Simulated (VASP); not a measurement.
# Neighbours in FeNi₃, shell by shell

Awaruite (FeNi₃) (space group Pm3̄m, No. 221), a = 3.484 Å. The picture shows the structure after relaxing cell and atoms with AM05 in VASP.

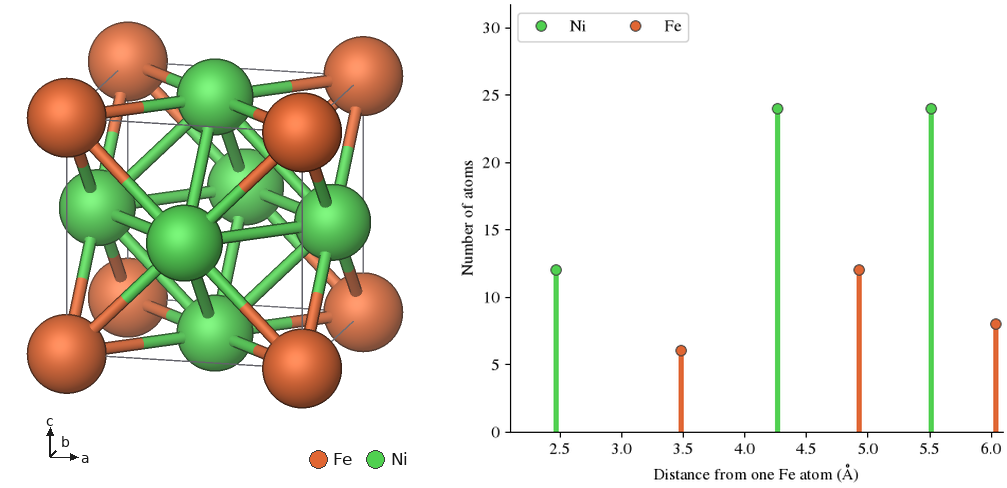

Counting outward from one Fe, the atoms come in shells: 12 Ni at 2.46 Å, 6 Fe at 3.48 Å, 24 Ni at 4.27 Å and 12 Fe at 4.93 Å. These are the distances at which a pair distribution function of the crystal peaks. The nearest other Fe atoms lie 3.48 Å away, 1.41 times as far as the first shell.

| distance (Å) | element | atoms |
| --- | --- | --- |
| 2.464 | Ni | 12 |
| 3.484 | Fe | 6 |
| 4.267 | Ni | 24 |
| 4.927 | Fe | 12 |
| 5.509 | Ni | 24 |
| 6.035 | Fe | 8 |

The relaxed cell's volume is 5.1 % smaller than the measured one.

Run time: 17 s on 8 MPI ranks of AMD EPYC 9R45 (Zen 5), shared host (VASP, cell relaxation, AM05, spin-polarised, FeNi3, 4 atoms, k-mesh 6×6×6, cutoff 400 eV).
